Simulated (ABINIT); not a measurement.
## G0W0 calculation, with input and output: SrC$_{2}$ (part 1 of 3)

System: SrC$_{2}$ (I4/mmm, 3 atoms in the cell).
Method: Kohn-Sham DFT of a periodic cell, PBEsol, PseudoDojo NC SR PBEsol v0.4.1 standard, G0W0, no spin polarisation (ABINIT 10.8.3).

The structure derives from an entry of the Crystallography Open Database.

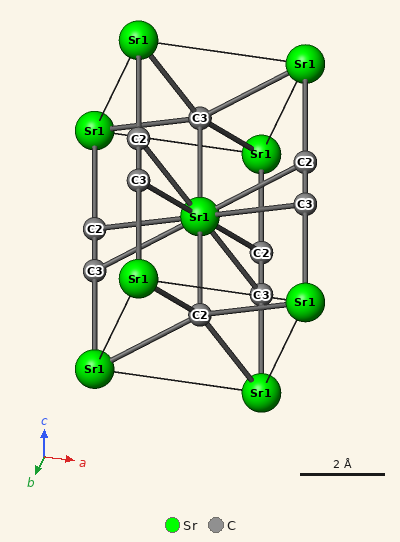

**Figure 1.** The input geometry (ball-and-stick view of the cell 2 times as large as that of the calculation, set on its symmetry axes, seen at an oblique angle; atoms are numbered from 1 in the order of the input). An atom can appear more than once, as a periodic image. Near neighbours in the periodic cell (some may lie outside the picture): Sr has 10 C at 2.79 to 2.97 Å; C has 1 C at 1.19 Å and 5 Sr at 2.79 to 2.97 Å.

**Input file**
```
# Datasets
ndtset 4

# Pseudopotentials
pp_dirpath "./"
pseudos "Sr.upf, C.upf"

# Structure
acell 3*1.0
rprim
    -3.8874500973     3.8874500973     6.3929434796
     3.8874500973    -3.8874500973     6.3929434796
     3.8874500973     3.8874500973    -6.3929434796
ntypat 2
znucl 38 6
natom 3
typat 1 2 2
xred
            0.0            0.0            0.0
   0.5880000000   0.5880000000            0.0
   0.4120000000   0.4120000000            0.0

# Plane-wave basis
ecut 37.0

# k points
kptopt 1
ngkpt 4 4 4
nshiftk 1
shiftk 0.0 0.0 0.0
istwfk *1

# Exchange and correlation
ixc -116133

# Bands and occupations
occopt 1

# SCF cycle
nstep 80
diemac 6.0

# Output
iomode 3
prteig 0
prtebands 0

# Dataset 1: ground state
nband1 9
tolvrs1 1.0e-12
prtden1 1
prtwf1 0

# Dataset 2: empty bands at fixed density
iscf2 -2
getden2 1
nband2 100
nbdbuf2 8
tolwfr2 1.0e-12
nstep2 120
prtden2 0

# Dataset 3: screening
optdriver3 3
getwfk3 2
nband3 92
ecuteps3 4.0
ecutwfn3 22.0
inclvkb3 2
gwcalctyp3 2
nfreqim3 4
nfreqre3 16
freqremax3 30.0 eV

# Dataset 4: self-energy
optdriver4 4
getwfk4 2
nband4 92
ecuteps4 4.0
ecutsigx4 37.0
ecutwfn4 37.0
symsigma4 1
getscr4 3
gwcalctyp4 2
gw_qprange4 0
```

Run as:
```bash
mpirun --bind-to none -np 4 abinit run.abi > log 2>&1
```

**What the program printed**
```
.Version 10.8.3 of ABINIT
 DATASET    1 : space group I4/m m m (#139); Bravais tI (body-center tetrag.)
================================================================================
 Values of the parameters that define the memory need for DATASET  1.
     intxc =       0    ionmov =       0      iscf =       7    lmnmax =       6
     lnmax =       6     mgfft =      48  mpssoang =       3    mqgrid =    3001
     natom =       3  nloc_mem =       1    nspden =       1   nspinor =       1
    nsppol =       1      nsym =      16    n1xccc =    2501    ntypat =       2
    occopt =       1   xclevel =       2
       mpw =        4168          nfft =      110592          nkpt =          13
================================================================================
================================================================================

 DATASET    2 : space group I4/m m m (#139); Bravais tI (body-center tetrag.)
================================================================================
 Values of the parameters that define the memory need for DATASET  2.
     intxc =       0    ionmov =       0      iscf =      -2    lmnmax =       6
     lnmax =       6     mgfft =      48  mpssoang =       3    mqgrid =    3001
     natom =       3  nloc_mem =       1    nspden =       1   nspinor =       1
    nsppol =       1      nsym =      16    n1xccc =    2501    ntypat =       2
    occopt =       1   xclevel =       2
       mpw =        4168          nfft =      110592          nkpt =          13
================================================================================
================================================================================

 DATASET    3 : space group I4/m m m (#139); Bravais tI (body-center tetrag.)
================================================================================
 Values of the parameters that define the memory need for DATASET  3.
     intxc =       0    ionmov =       0      iscf =       7    lmnmax =       6
     lnmax =       6     mgfft =      36  mpssoang =       3    mqgrid =    3001
     natom =       3  nloc_mem =       1    nspden =       1   nspinor =       1
    nsppol =       1      nsym =      16    n1xccc =    2501    ntypat =       2
    occopt =       1   xclevel =       2
       mpw =        1942          nfft =       46656          nkpt =          13
================================================================================
================================================================================

 DATASET    4 : space group I4/m m m (#139); Bravais tI (body-center tetrag.)
================================================================================
 Values of the parameters that define the memory need for DATASET  4.
     intxc =       0    ionmov =       0      iscf =       7    lmnmax =       6
     lnmax =       6     mgfft =      48  mpssoang =       3    mqgrid =    3001
     natom =       3  nloc_mem =       1    nspden =       1   nspinor =       1
    nsppol =       1      nsym =      16    n1xccc =    2501    ntypat =       2
    occopt =       1   xclevel =       2
       mpw =        4168          nfft =      110592          nkpt =          13
================================================================================
================================================================================

--------------------------------------------------------------------------------
------------- Echo of variables that govern the present computation ------------
--------------------------------------------------------------------------------
 -outvars: echo values of preprocessed input variables --------
            acell      1.0000000000E+00  1.0000000000E+00  1.0000000000E+00 Bohr
              amu      8.76200000E+01  1.20110000E+01
           diemac      6.00000000E+00
             ecut1     3.70000000E+01 Hartree
             ecut2     3.70000000E+01 Hartree
             ecut3     2.20000000E+01 Hartree
             ecut4     3.70000000E+01 Hartree
          ecuteps1     0.00000000E+00 Hartree
          ecuteps2     0.00000000E+00 Hartree
          ecuteps3     4.00000000E+00 Hartree
          ecuteps4     4.00000000E+00 Hartree
         ecutsigx1     0.00000000E+00 Hartree
         ecutsigx2     0.00000000E+00 Hartree
         ecutsigx3     0.00000000E+00 Hartree
         ecutsigx4     3.70000000E+01 Hartree
          ecutwfn1     0.00000000E+00 Hartree
          ecutwfn2     0.00000000E+00 Hartree
          ecutwfn3     2.20000000E+01 Hartree
          ecutwfn4     3.70000000E+01 Hartree
        freqremax1     0.00000000E+00 Hartree
        freqremax2     0.00000000E+00 Hartree
        freqremax3     1.10247967E+00 Hartree
        freqremax4     0.00000000E+00 Hartree
           getden1          0
           getden2          1
           getden3          0
           getden4          0
           getscr1          0
           getscr2          0
           getscr3          0
           getscr4          3
           getwfk1          0
           getwfk2          0
           getwfk3          2
           getwfk4          2
        gwcalctyp1          0
        gwcalctyp2          0
        gwcalctyp3          2
        gwcalctyp4          2
             iscf1          7
             iscf2         -2
             iscf3          7
             iscf4          7
              ixc     -116133
           jdtset        1    2    3    4
         kptrlatt        4    0    0      0    4    0      0    0    4
          kptrlen      3.10996008E+01
            natom           3
            nband1          9
            nband2        100
            nband3         92
            nband4         92
           nbdbuf1          0
           nbdbuf2          8
           nbdbuf3          0
           nbdbuf4          0
           ndtset           4
          nfreqim1         -1
          nfreqim2         -1
          nfreqim3          4
          nfreqim4         -1
          nfreqre1         -1
          nfreqre2         -1
          nfreqre3         16
          nfreqre4         -1
            ngfft1         48      48      48
            ngfft2         48      48      48
            ngfft3         36      36      36
            ngfft4         48      48      48
             nkpt          13
           npweps1          0
           npweps2          0
           npweps3        145
           npweps4        145
          npwsigx1          0
          npwsigx2          0
          npwsigx3          0
          npwsigx4       4161
            nstep1         80
            nstep2        120
            nstep3         80
            nstep4         80
             nsym          16
           ntypat           2
        optdriver1          0
        optdriver2          0
        optdriver3          3
        optdriver4          4
           prtden1          1
           prtden2          0
           prtden3          1
           prtden4          1
        prtebands           0
           prteig           0
            prtwf1          0
            prtwf2          1
            prtwf3          1
            prtwf4          1
            rprim     -3.8874500973E+00  3.8874500973E+00  6.3929434796E+00
                       3.8874500973E+00 -3.8874500973E+00  6.3929434796E+00
                       3.8874500973E+00  3.8874500973E+00 -6.3929434796E+00
          spgroup         139
           tolvrs1     1.00000000E-12
           tolvrs2     0.00000000E+00
           tolvrs3     0.00000000E+00
           tolvrs4     0.00000000E+00
           tolwfr1     0.00000000E+00
           tolwfr2     1.00000000E-12
           tolwfr3     0.00000000E+00
           tolwfr4     0.00000000E+00
            typat      1  2  2
           xangst      0.0000000000E+00  0.0000000000E+00  0.0000000000E+00
                      -2.1489386433E-16  2.6271984750E-16  3.9784079973E+00
                       2.7172688008E-17  6.3380348920E-18  2.7875919981E+00
            xcart      0.0000000000E+00  0.0000000000E+00  0.0000000000E+00
                      -4.0609054972E-16  4.9646855961E-16  7.5181015320E+00
                       5.1348938441E-17  1.1977150122E-17  5.2677854272E+00
             xred      0.0000000000E+00  0.0000000000E+00  0.0000000000E+00
                       5.8800000000E-01  5.8800000000E-01  1.1624330555E-17
                       4.1200000000E-01  4.1200000000E-01  8.1449390961E-18
            znucl       38.00000    6.00000

================================================================================

 chkinp: Checking input parameters for consistency, jdtset=   1.

 chkinp: Checking input parameters for consistency, jdtset=   2.

 chkinp: Checking input parameters for consistency, jdtset=   3.

 chkinp: Checking input parameters for consistency, jdtset=   4.

================================================================================
== DATASET  1 ==================================================================

--- !DatasetInfo
iteration_state: {dtset: 1, }
dimensions: {natom: 3, nkpt: 13, mband: 9, nsppol: 1, nspinor: 1, nspden: 1, mpw: 4168, }
cutoff_energies: {ecut:  37.0, pawecutdg:  -1.0, }
electrons: {nelect:   1.80000000E+01, charge:   0.00000000E+00, occopt:   1.00000000E+00, tsmear:   1.00000000E-02, }
meta: {optdriver: 0, ionmov: 0, optcell: 0, iscf: 7, paral_kgb: 0, }
...

 Real(R)+Recip(G) space primitive vectors, cartesian coordinates (Bohr,Bohr^-1):
 R(1)= -3.8874501  3.8874501  6.3929435  G(1)=  0.0000000  0.1286190  0.0782112
 R(2)=  3.8874501 -3.8874501  6.3929435  G(2)=  0.1286190  0.0000000  0.0782112
 R(3)=  3.8874501  3.8874501 -6.3929435  G(3)=  0.1286190  0.1286190  0.0000000
 Unit cell volume ucvol=  3.8644751E+02 bohr^3
 Angles (23,13,12)=  1.25090300E+02  1.25090300E+02  8.13885196E+01 degrees

 getcut: wavevector=  0.0000  0.0000  0.0000  ngfft=  48  48  48
         ecut(hartree)=     37.000   => boxcut(ratio)=   2.07932

--- Pseudopotential description ------------------------------------------------
- pspini: atom type   1  psp file is ./Sr.upf
  38.00000  10.00000  180301                  znucl, zion, pspdat
12 -116133 2 -1 1834                          pspcod,pspxc,lmax,lloc,mmax
     nproj     2     2     2

- pspini: atom type   2  psp file is ./C.upf
   6.00000   4.00000  180301                  znucl, zion, pspdat
12 -116133 1 -1 1248                          pspcod,pspxc,lmax,lloc,mmax
     nproj     2     2     0

   3.80928561E+02                                ecore*ucvol(ha*bohr**3)
--------------------------------------------------------------------------------

================================================================================

--- !BeginCycle
iteration_state: {dtset: 1, }
solver: {iscf: 7, nstep: 80, nline: 4, wfoptalg: 0, }
tolerances: {tolvrs: 1.00E-12, }
...
```

A run of the ABINIT calculation behind this (3 atoms in its input) took 4.3 min on 4 MPI ranks of Arm Neoverse N1. The host was shared with other jobs, which can slow a run.
